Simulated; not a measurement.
# CrAgO₂: zone-centre modes as displacements

CrAgO₂ (space group R3̄m, No. 166). The arrows show how the atoms move in three of the vibrations at the zone centre; half a period later all arrows turn round. Modes computed with PBEsol+U by linear response (a plane-wave cutoff of 420 eV and 12 × 12 × 12 k-points), at the computed lattice constants.

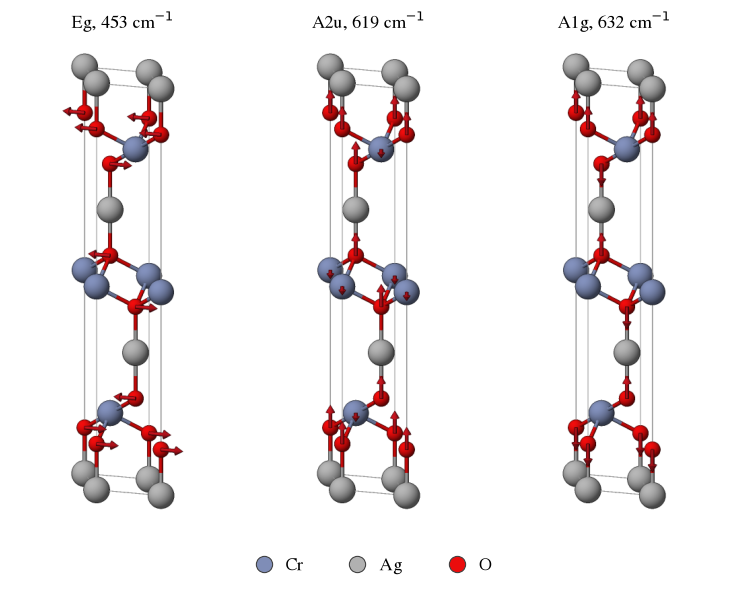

- The Eg mode at 453 cm⁻¹ is twofold, so the motion can also point elsewhere; in it the Cr atom and the Ag atom stay at rest and the O atoms move. It absorbs no infrared light.
- The A2u mode at 619 cm⁻¹: O has 77 % of the kinetic energy.
- The A1g mode at 632 cm⁻¹: only O atoms move. It absorbs no infrared light.
- For polar vibrations these are the transverse frequencies; the longitudinal partner, which the crystal's own electric field lifts, lies higher.

The run is spin-polarised and ferromagnetic; other magnetic orders weren't compared here.

Cost of the run (DFPT phonons, PBEsol+U, spin-polarised, CrAgO2, 4 atoms, k-mesh 12×12×12, cutoff 420 eV): 8.1 min of wall time on 2 threads of AMD EPYC 9R45 (Zen 5), shared host.
